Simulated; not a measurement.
## Li2SiF6 (P321): relaxation for a chemical potential

Aim: the relaxed structure and energy per atom of Li2SiF6 (P321), a reference for formation energies.

Program: an electronic-structure code. Level of theory: plane-wave PAW DFT, PBEsol; relaxation of a reference phase for chemical potentials; PAW set soft_1. Results are calculated unless marked as measured.

## Step 1: Starting point

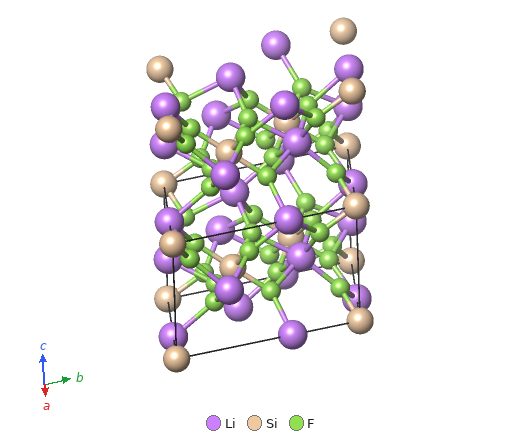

The starting structure, seen slightly off an axis (lithium purple, silicon light orange, fluorine green). 1×1×2 cells are drawn. Bonds to atoms that aren't drawn are left out. Some periodic images of atoms are drawn too.

## Step 2: Reference phase

Cell and atoms are relaxed together, until forces and stress fall under their thresholds.

The input, pbesol/input.yaml:

```yaml
crystal:
  lattice:
    - [8.1289797, 0.0, 0.0]
    - [-4.0644899, 7.039903, 0.0]
    - [0.0, 0.0, 4.4729845]
  atoms:
    - { symbol: Li, position: [0.29735916, 0.0, 0.5] }
    - { symbol: Li, position: [0.70264084, 0.70264084, 0.5] }
    - { symbol: Li, position: [0.0, 0.29735916, 0.5] }
    - { symbol: Li, position: [0.63241697, 0.0, 0.0] }
    - { symbol: Li, position: [0.36758303, 0.36758303, 0.0] }
    - { symbol: Li, position: [0.0, 0.63241697, 0.0] }
    - { symbol: Si, position: [0.0, 0.0, 0.0] }
    - { symbol: Si, position: [0.66666667, 0.33333333, 0.51185853] }
    - { symbol: Si, position: [0.33333333, 0.66666667, 0.48814147] }
    - { symbol: F, position: [0.90526307, 0.80186998, 0.78502004] }
    - { symbol: F, position: [0.89660691, 0.09473693, 0.78502004] }
    - { symbol: F, position: [0.19813002, 0.10339309, 0.78502004] }
    - { symbol: F, position: [0.09473693, 0.89660691, 0.21497996] }
    - { symbol: F, position: [0.80186998, 0.90526307, 0.21497996] }
    - { symbol: F, position: [0.10339309, 0.19813002, 0.21497996] }
    - { symbol: F, position: [0.58209589, 0.44624347, 0.7282062] }
    - { symbol: F, position: [0.86414758, 0.41790411, 0.7282062] }
    - { symbol: F, position: [0.55375653, 0.13585242, 0.7282062] }
    - { symbol: F, position: [0.41790411, 0.86414758, 0.2717938] }
    - { symbol: F, position: [0.44624347, 0.58209589, 0.2717938] }
    - { symbol: F, position: [0.13585242, 0.55375653, 0.2717938] }
    - { symbol: F, position: [0.2249205, 0.75648904, 0.70409677] }
    - { symbol: F, position: [0.53156854, 0.7750795, 0.70409677] }
    - { symbol: F, position: [0.24351096, 0.46843146, 0.70409677] }
    - { symbol: F, position: [0.7750795, 0.53156854, 0.29590323] }
    - { symbol: F, position: [0.75648904, 0.2249205, 0.29590323] }
    - { symbol: F, position: [0.46843146, 0.24351096, 0.29590323] }
basis:
  ecutwfc: 420
  xc_grid: 2
hamiltonian:
  xc: pbesol
  pseudopotentials: { kind: paw, paw: { folder: soft_1 }, xc_functional: pbe }
kpoints:
  mp_grid: { grid: [4, 4, 6] }
scf:
  occupations: { method: fermi_dirac, width: 0.01 }
  max_iter: 150
output:
  forces: true
  stress: true
relax:
  f_tol: 0.01
  max_steps: 60
  cell: {}
checkpoint:
  write: "../pbesol.run"
  compress: false
  write_wavefunctions: false
  write_every: 100000
```

Launch:

```console
> dft run input.yaml --threads 4 --pin off --max-ram 6594MiB --backend cpu --events-out ev --progress --plain --runs-dir out
```

Numbers of over 12 decimals in the logs are rounded to 6 here.

The program printed:

```text
[... repeated set-up lines and file paths are left out, and long positions are rounded to six places ...]
Engine: dft, aarch64-unknown-linux-gnu
Pseudopotentials: kind: paw
Pseudopotential: Li, paw, valence charge 3, recommended cutoff 420 eV (normal), soft_1/Li.paw
Pseudopotential: Si, paw, valence charge 4, recommended cutoff 420 eV (normal), soft_1/Si.paw
Pseudopotential: F, paw, valence charge 7, recommended cutoff 420 eV (normal), soft_1/F.paw
Functional definition: PBEsol
  exchange = pbesol_x
  correlation = pbesol_c
Crystal: 27 atoms, lattice volume = 255.977 Å³
Basis set: ecut = 420 eV, 5049 PW (Γ), exchange–correlation on 120×120×60 points (8 copies of the dense FFT grid, shifted against one another)
Bands: 105, of which v1, the nominal top of the filled ones, is band 78 counted from 1 (77 counted from 0)
Symmetry: 6 space group operations
Space group: P321 (ITA 150), of the structure as read, at distance tolerance 6.3e-5 Å
k-points: 18 of 96 (time reversal used)
Non-local potential: Li, projectors of the file, l = 0: 3, l = 1: 2, l = 2: 1
Non-local potential: Si, projectors of the file, l = 0: 2, l = 1: 2, l = 2: 1
Non-local potential: F, projectors of the file, l = 0: 2, l = 1: 2, l = 2: 1
PAW form: soft (Blöchl's): semilocal exchange-correlation on the pseudo side does not see the compensation charge
PAW frozen core: Si, regenerated for the run's functional, and the local potential with it (the file was generated under x = pbe(κ = 0.804, μ = 0.219515), c = pbe(β = 0.066725))
PAW frozen core: F, regenerated for the run's functional, and the local potential with it (the file was generated under x = pbe(κ = 0.804, μ = 0.219515), c = pbe(β = 0.066725))
PAW one-centre angular grid: Li, 110 points (default); XC on 64 Gauss nodes
PAW one-centre angular grid: Si, 110 points (default); XC on 64 Gauss nodes
PAW one-centre angular grid: F, 110 points (default); XC on 64 Gauss nodes
Initial density: superposition of atomic densities (chi_scale 0.1, normalization cell, long waves kept (reshape's long-wave potential 0.03 eV rms))
Initial wavefunctions: pseudopotential atomic-orbital guess
Functional: x = pbesol(κ = 0.804, μ = 0.123457), c = pbesol(β = 0.046)
SCF iter   1: F=—  HF=-17526.588647 eV  |F-HF|=—  |Δ(HF+E_count)|=         —  Δρ=6.49e-2  dr2=8.00e0  ethr=3.10e-3  ⟨swp⟩=5.9  Hψ=8173  notcnv=0  defer=170
preconditioner: auto → Resta (q_TF=auto, 2.512 Å⁻¹)  ε∞=2.8  [insulator: Δε(μ)=8.716 eV  Ē_g=21.022 eV  σ=0.010 eV  W_gap=1.00  n_scr=68 (ndim 8)  ℏωp=27.9 eV  f_vac=0.001  D(μ)=0.00/eV (n_scr^D=0)  ε∞_Penn≈2.8]
SCF iter   2: F=—  HF=-17525.661204 eV  |F-HF|=—  |Δ(HF+E_count)|=   9.27e-1  Δρ=3.10e-2  dr2=1.57e0  ethr=3.10e-3  ⟨swp⟩=2.3  Hψ=3156  notcnv=0  defer=352
SCF iter   3: F=—  HF=-17525.590178 eV  |F-HF|=—  |Δ(HF+E_count)|=   7.10e-2  Δρ=1.19e-2  dr2=3.08e-1  ethr=1.01e-3  ⟨swp⟩=2.8  Hψ=2546  notcnv=0  defer=352
SCF iter   4: F=—  HF=-17525.560213 eV  |F-HF|=—  |Δ(HF+E_count)|=   3.00e-2  Δρ=1.84e-3  dr2=9.49e-3  ethr=1.98e-4  ⟨swp⟩=3.0  Hψ=2764  notcnv=0  defer=352
SCF iter   5: F=—  HF=-17525.567442 eV  |F-HF|=—  |Δ(HF+E_count)|=   7.23e-3  Δρ=3.10e-4  dr2=2.52e-4  ethr=6.08e-6  ⟨swp⟩=3.0  Hψ=2880  notcnv=0  defer=352
SCF iter   6: F=—  HF=-17525.567835 eV  |F-HF|=—  |Δ(HF+E_count)|=   3.93e-4  Δρ=1.33e-4  dr2=2.53e-5  ethr=1.62e-7  ⟨swp⟩=2.0  Hψ=3076  notcnv=0  defer=352
SCF iter   7: F=—  HF=-17525.568111 eV  |F-HF|=—  |Δ(HF+E_count)|=   2.76e-4  Δρ=7.16e-5  dr2=7.27e-6  ethr=1.62e-8  ⟨swp⟩=2.0  Hψ=3132  notcnv=0  defer=352
SCF iter   8: F=—  HF=-17525.568112 eV  |F-HF|=—  |Δ(HF+E_count)|=   1.06e-6  Δρ=1.16e-5  dr2=3.06e-7  ethr=4.66e-9  ⟨swp⟩=2.0  Hψ=2504  notcnv=0  defer=352
SCF iter   9: F=-17525.568113 eV  HF=-17525.568113 eV  |F-HF|=2.15e-8  |Δ(HF+E_count)|=   6.25e-7  Δρ=4.83e-6  dr2=4.09e-8  ethr=6.41e-11  ⟨swp⟩=4.1  Hψ=5752  notcnv=0
SCF 1 converged in 9 iterations: F = -17525.568113 eV  dr2 = 4.09e-8
  greatest PAW one-centre occupation: 1.000 electrons in one spin orbital (limit 2), on the Li atom at site 2 (counted from 0), in its partial waves of l = 0
relax step   1: F+E_penalty+E_count = -17525.56811297 eV  Δ(F+E_penalty+E_count) = +0.000e0 eV  max|allowed force component| = 4.888e-2 eV/Å  Δτ_max = 0.0000 Å  P = +2.301 GPa  Ω = 255.977 Å³  (9 SCF iters, dr2 threshold 1.00e-7 eV, accepted)
[... the SCF cycles and remarks between the steps are left out from here to the last step ...]
relax step   2: F+E_penalty+E_count = -17525.59356566 eV  Δ(F+E_penalty+E_count) = -2.545e-2 eV  max|allowed force component| = 2.796e-2 eV/Å  Δτ_max = 0.0069 Å  P = +1.385 GPa  Ω = 259.315 Å³  energy of the carried Pulay correction = -9.999e-3 eV  (5 SCF iters, dr2 threshold 2.70e-6 eV, accepted)
relax step   3: F+E_penalty+E_count = -17525.60012606 eV  Δ(F+E_penalty+E_count) = -6.560e-3 eV  max|allowed force component| = 1.095e-2 eV/Å  Δτ_max = 0.0106 Å  P = +0.044 GPa  Ω = 264.660 Å³  energy of the carried Pulay correction = -2.574e-2 eV  (5 SCF iters, dr2 threshold 2.70e-6 eV, accepted)
relax step   4: F+E_penalty+E_count = -17525.59952021 eV  Δ(F+E_penalty+E_count) = +6.058e-4 eV  max|allowed force component| = 6.844e-3 eV/Å  Δτ_max = 0.0016 Å  P = -0.007 GPa  Ω = 264.922 Å³  energy of the carried Pulay correction = -2.651e-2 eV  (5 SCF iters, dr2 threshold 1.40e-8 eV, accepted)
relax step   5: F+E_penalty+E_count = -17525.63386172 eV  Δ(F+E_penalty+E_count) = -3.434e-2 eV  max|allowed force component| = 6.710e-3 eV/Å  Δτ_max = 0.0000 Å  P = +0.270 GPa  Ω = 264.922 Å³  stress off target by 3.30e-1 GPa  SCF on the basis re-selected at this cell (its energy is not comparable with the rows above)  (6 SCF iters)
relax step   6: F+E_penalty+E_count = -17525.63168903 eV  Δ(F+E_penalty+E_count) = +2.173e-3 eV  max|allowed force component| = 3.559e-3 eV/Å  Δτ_max = 0.0058 Å  P = +0.048 GPa  Ω = 266.131 Å³  energy of the carried Pulay correction = -3.555e-3 eV  (5 SCF iters, dr2 threshold 2.73e-7 eV, accepted)
relax step   7: F+E_penalty+E_count = -17525.63517320 eV  Δ(F+E_penalty+E_count) = -3.484e-3 eV  max|allowed force component| = 3.514e-3 eV/Å  Δτ_max = 0.0000 Å  P = +0.061 GPa  Ω = 266.131 Å³  stress off target by 6.76e-2 GPa  SCF on the basis re-selected at this cell (its energy is not comparable with the rows above)  (5 SCF iters)
relax step   8: F+E_penalty+E_count = -17525.63431182 eV  Δ(F+E_penalty+E_count) = +8.614e-4 eV  max|allowed force component| = 2.714e-3 eV/Å  Δτ_max = 0.0016 Å  P = +0.003 GPa  Ω = 266.462 Å³  energy of the carried Pulay correction = -9.600e-4 eV  (5 SCF iters, dr2 threshold 1.14e-8 eV, accepted)
iter 1 solved again at ethr=2.58e-7 eV; its pass at ethr=3.10e-3 eV (dr2=4.03e-4 eV) is discarded
SCF iter   1: F=—  HF=-17525.634985 eV  |F-HF|=—  |Δ(HF+E_count)|=         —  Δρ=1.44e-5  dr2=8.87e-8  ethr=2.58e-7  ⟨swp⟩=9.9  Hψ=14407  notcnv=0  defer=5
eigensolver tolerance schedule: the retry pair's looser diagonalisation over-reported the residual by 4541.82 of it (diagonalisation noise at 0.61 of the residual, at the tolerance the schedule requests for it); [...]
SCF iter   2: F=—  HF=-17525.635396 eV  |F-HF|=—  |Δ(HF+E_count)|=   4.12e-4  Δρ=6.02e-6  dr2=2.64e-8  ethr=5.69e-11  ⟨swp⟩=3.3  Hψ=4025  notcnv=0  defer=4
SCF iter   3: F=—  HF=-17525.635396 eV  |F-HF|=—  |Δ(HF+E_count)|=   1.24e-8  Δρ=2.94e-6  dr2=3.95e-9  ethr=1.69e-11  ⟨swp⟩=2.9  Hψ=2806  notcnv=0  defer=4
SCF iter   4: F=-17525.635396 eV  HF=-17525.635396 eV  |F-HF|=3.64e-12  |Δ(HF+E_count)|=   5.17e-9  Δρ=2.52e-7  dr2=1.90e-10  ethr=1.00e-12  ⟨swp⟩=2.6  Hψ=6932  notcnv=0
SCF 9 converged in 4 iterations: F = -17525.635396 eV  dr2 = 1.90e-10
relax step   9: F+E_penalty+E_count = -17525.63539607 eV  Δ(F+E_penalty+E_count) = -1.084e-3 eV  max|allowed force component| = 2.707e-3 eV/Å  Δτ_max = 0.0000 Å  P = +0.005 GPa  Ω = 266.462 Å³  stress off target by 6.60e-3 GPa  SCF on the basis re-selected at this cell (its energy is not comparable with the rows above)  (4 SCF iters)
basis re-selected at this cell: Δ(F+E_penalty+E_count) = -1.084e-3 eV, ΔP = +0.002 GPa vs the last step (what re-selecting the basis moved, of the pressure what is left beyond the Pulay correction that the steps carried, after the strain that the cell walked [...]
SCF converged after 4 iterations
Free energy (F): -17525.635396 eV
Harris-Foulkes:  -17525.635396 eV  (|F-HF|=3.64e-12)
Internal energy: -17525.635396 eV  (E = F + TS)
E sigma→0 (E₀):  -17525.635396 eV
Fermi energy:    4.900478 eV
--- Per-component energies (eV) ---
  E_band       = -1338.066598
  E_kinetic    = 3815.081514
  E_local      = -11771.234380  (includes V_loc(G=0)·N_el)
  E_nonlocal   = 1517.413186
  E_hartree    = 4253.267407
  E_xc         = -1595.246939
  E_vxc        = -1987.073641  (∫ρ·V_xc dr)
  E_paw        = -5200.432721  (= ΣΔE_a)
  E_vpaw       = -1418.802065  (= ΣTr[D̂ρ^β])
  E_aug_tail   = 0.014200  (compensation charges beyond the density's cutoff)
  E_ewald      = -8545.356313
  E_core_change = 0.858650  (= ΣΔE_core)
  E_smearing   = -0.000000  (= −TS)
  E_closure    = 0.000000  (closes the sum)
  Σ components = -17525.635396   (vs F -17525.635396, Δ=0.00e0)
--- Forces (eV/Å), atoms counted from 1 ---
  atom   1  Li    -0.00211732    -0.00000000     0.00000000
  atom   2  Li     0.00105866     0.00183365     0.00000000
  atom   3  Li     0.00105866    -0.00183365     0.00000000
  atom   4  Li    -0.00140485    -0.00000000    -0.00000000
  atom   5  Li     0.00070242     0.00121663    -0.00000000
  atom   6  Li     0.00070242    -0.00121663    -0.00000000
  atom   7  Si    -0.00000000    -0.00000000    -0.00000000
  atom   8  Si     0.00000000     0.00000000     0.00158106
  atom   9  Si    -0.00000000    -0.00000000    -0.00158106
  atom  10  F     -0.00270690     0.00038780     0.00047933
  atom  11  F      0.00168930     0.00215035     0.00047933
  atom  12  F      0.00101761    -0.00253815     0.00047933
  atom  13  F      0.00101761     0.00253815    -0.00047933
  atom  14  F      0.00168930    -0.00215035    -0.00047933
  atom  15  F     -0.00270690    -0.00038780    -0.00047933
  atom  16  F     -0.00095154    -0.00254603     0.00032005
  atom  17  F     -0.00172915     0.00209707     0.00032005
  atom  18  F      0.00268069     0.00044896     0.00032005
  atom  19  F      0.00268069    -0.00044896    -0.00032005
  atom  20  F     -0.00172915    -0.00209707    -0.00032005
  atom  21  F     -0.00095154     0.00254603    -0.00032005
  atom  22  F     -0.00070862    -0.00168288    -0.00018255
  atom  23  F     -0.00110310     0.00145512    -0.00018255
  atom  24  F      0.00181173     0.00022775    -0.00018255
  atom  25  F      0.00181173    -0.00022775     0.00018255
  atom  26  F     -0.00110310    -0.00145512     0.00018255
  atom  27  F     -0.00070862     0.00168288     0.00018255
  max |Σ_I F_I| component: 4.34e-19 eV/Å
--- Stress (GPa, compression-positive) ---
        0.004861      -0.000000       0.000000
       -0.000000       0.004861       0.000000
        0.000000       0.000000       0.006600
  P = ⅓ Tr σ = 0.0054 GPa (0.054 kbar)
--- Relaxed structure (6 steps of the walk, 6 accepted, 3 SCFs on fresh bases) ---
  F+E_penalty+E_count = -17525.63539607 eV   max|allowed force component| = 2.707e-3 eV/Å   (the final SCF, on the basis selected at the relaxed cell)
  cell:  # Å, volume = 266.4621 Å³
    - [8.216233, 2.9177367250236623e-8, 4.4680773972326905e-18]
    - [-4.108117, 7.115467, -8.93615484943017e-18]
    - [2.4585669665282213e-18, -4.2583628998373656e-18, 4.557842]
  atoms:
    - { symbol: Li, position: [0.296264, 0, 0.5] }
    - { symbol: Li, position: [0.703736, 0.703736, 0.5] }
    - { symbol: Li, position: [5.551115123248485e-17, 0.296264, 0.5] }
    - { symbol: Li, position: [0.631037, 1.0031260647461194e-19, 0] }
    - { symbol: Li, position: [0.368963, 0.368963, 0] }
    - { symbol: Li, position: [0, 0.631037, 1.2960415694330744e-19] }
    - { symbol: Si, position: [0, 0, 0] }
    - { symbol: Si, position: [0.666667, 0.333333, 0.513347] }
    - { symbol: Si, position: [0.333333, 0.666667, 0.486653] }
    - { symbol: F, position: [0.906088, 0.803338, 0.788265] }
    - { symbol: F, position: [0.897250, 0.093912, 0.788265] }
    - { symbol: F, position: [0.196662, 0.102750, 0.788265] }
    - { symbol: F, position: [0.093912, 0.897250, 0.211735] }
    - { symbol: F, position: [0.803338, 0.906088, 0.211735] }
    - { symbol: F, position: [0.102750, 0.196662, 0.211735] }
    - { symbol: F, position: [0.582667, 0.445200, 0.726644] }
    - { symbol: F, position: [0.862533, 0.417333, 0.726644] }
    - { symbol: F, position: [0.554800, 0.137467, 0.726644] }
    - { symbol: F, position: [0.417333, 0.862533, 0.273356] }
    - { symbol: F, position: [0.445200, 0.582667, 0.273356] }
    - { symbol: F, position: [0.137467, 0.554800, 0.273356] }
    - { symbol: F, position: [0.226504, 0.756494, 0.699393] }
    - { symbol: F, position: [0.529990, 0.773496, 0.699393] }
    - { symbol: F, position: [0.243506, 0.470010, 0.699393] }
    - { symbol: F, position: [0.773496, 0.529990, 0.300607] }
    - { symbol: F, position: [0.756494, 0.226504, 0.300607] }
    - { symbol: F, position: [0.470010, 0.243506, 0.300607] }
```

The job ended after 96 s (4 threads of Arm Neoverse V1, shared host; peak memory 1 GiB; 6.2 min of CPU time).

The steps of the relaxation:

```
step  energy less that of the first step (eV)  largest force component (eV/Å)  pressure (GPa)  volume (Å³)
   1                                   0.0000                          0.0489            2.30       255.98
   2                                  -0.0255                          0.0280            1.38       259.31
   3                                  -0.0320                          0.0110            0.04       264.66
   4                                  -0.0314                          0.0068           -0.01       264.92
   5                                  -0.0657                          0.0067            0.27       264.92
   6                                  -0.0636                          0.0036            0.05       266.13
   7                                  -0.0671                          0.0035            0.06       266.13
   8                                  -0.0662                          0.0027            0.00       266.46
  9*                                  -0.0673                          0.0027            0.01       266.46
```

Relaxation steps marked * repeat the geometry before them on a plane-wave basis chosen anew for their cell, so energy and pressure can jump there. The log counts 3 steps on a newly chosen plane-wave basis, not all of them marked here; energy and pressure can jump at such steps.

Forces are held to the 6 operations that the run works with; a distortion that breaks them can't arise in this run.

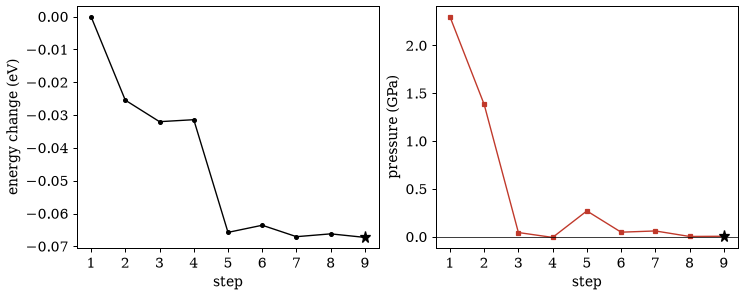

Energy and pressure along the relaxation. Stars mark steps on a basis chosen anew.

```
conventional cell, symmetrised  before  after  change
                         a (Å)   8.129  8.216  +1.1 %
                         b (Å)   8.129  8.216  +1.1 %
                         c (Å)   4.473  4.558  +1.9 %
              volume (Å³/atom)    9.48   9.87  +4.1 %
```

The atoms that moved most (Å, as changes of fractional coordinates times the final cell):

```
atom      dx      dy      dz  length
 F24  -0.007   0.011  -0.021   0.025
 F25  -0.007  -0.011   0.021   0.025
 F22   0.013   0.000  -0.021   0.025
 F26  -0.006   0.011   0.021   0.025
 F27   0.013   0.000   0.021   0.025
 F23  -0.006  -0.011  -0.021   0.025
 F10   0.001   0.010   0.015   0.018
 F13  -0.009   0.005  -0.015   0.018
```

Final coordinates:

```
Li Si F
1.0
     8.21623    0.00000    0.00000
    -4.10812    7.11547    0.00000
     0.00000    0.00000    4.55784
Li Si F
6 3 18
Cartesian
  2.4342 0.0000 2.2789
  2.8910 5.0074 2.2789
  -1.2171 2.1081 2.2789
  5.1847 0.0000 0.0000
  1.5157 2.6253 0.0000
  -2.5924 4.4901 0.0000
  0.0000 0.0000 0.0000
  4.1081 2.3718 2.3398
  0.0000 4.7436 2.2181
  4.1444 5.7161 3.5928
  6.9862 0.6682 3.5928
  1.1937 0.7311 3.5928
  -2.9144 6.3844 0.9651
  2.8781 6.4472 0.9651
  0.0363 1.3993 0.9651
  2.9584 3.1678 3.3119
  5.3723 2.9695 3.3119
  3.9936 0.9781 3.3119
  -0.1145 6.1373 1.2459
  1.2642 4.1459 1.2459
  -1.1497 3.9477 1.2459
  -1.2468 5.3828 3.1877
  1.1769 5.5038 3.1877
  0.0698 3.3443 3.1877
  4.1780 3.7711 1.3701
  5.2850 1.6117 1.3701
  2.8614 1.7327 1.3701
```

Numbers from this step:

```
energy per atom on the program's zero : -649.0976 eV
```

The relaxation ends with a largest force component of 0.0027 eV/Å and a pressure of 0.01 GPa.

## Step 3: Summary of results

| Quantity | Value |
| --- | --- |
| formation energy from Li (bcc), Si (diamond) and F (F2 molecule) | -3.165 eV/atom |
| volume per atom, start and end | 9.48 and 9.87 Å³ |
| cell vectors at the end, lengths | 8.216, 8.216, 4.558 Å |

What this shows: The cell grew by 4.1 % in volume. From the first step to the last the energy fell by 0.067 eV, across changes of basis, and the largest move was 0.025 Å (F24 and 5 other atoms alike). The energy per atom is on the program's own zero and has a meaning only in differences between runs alike.

[Logs are printed without paths, hosts, clocks, repeated set-up lines and the standing remarks that a program may print on its own settings, such as how far it seeks lower states.]

[Elemental Th, Pa, Ac and Ra were run at their measured lattice, without relaxation.]

[Hosts, paths, dates, database ids (printed as entryN), source tags and the programs' standing remarks are cut or masked in the printed files.]
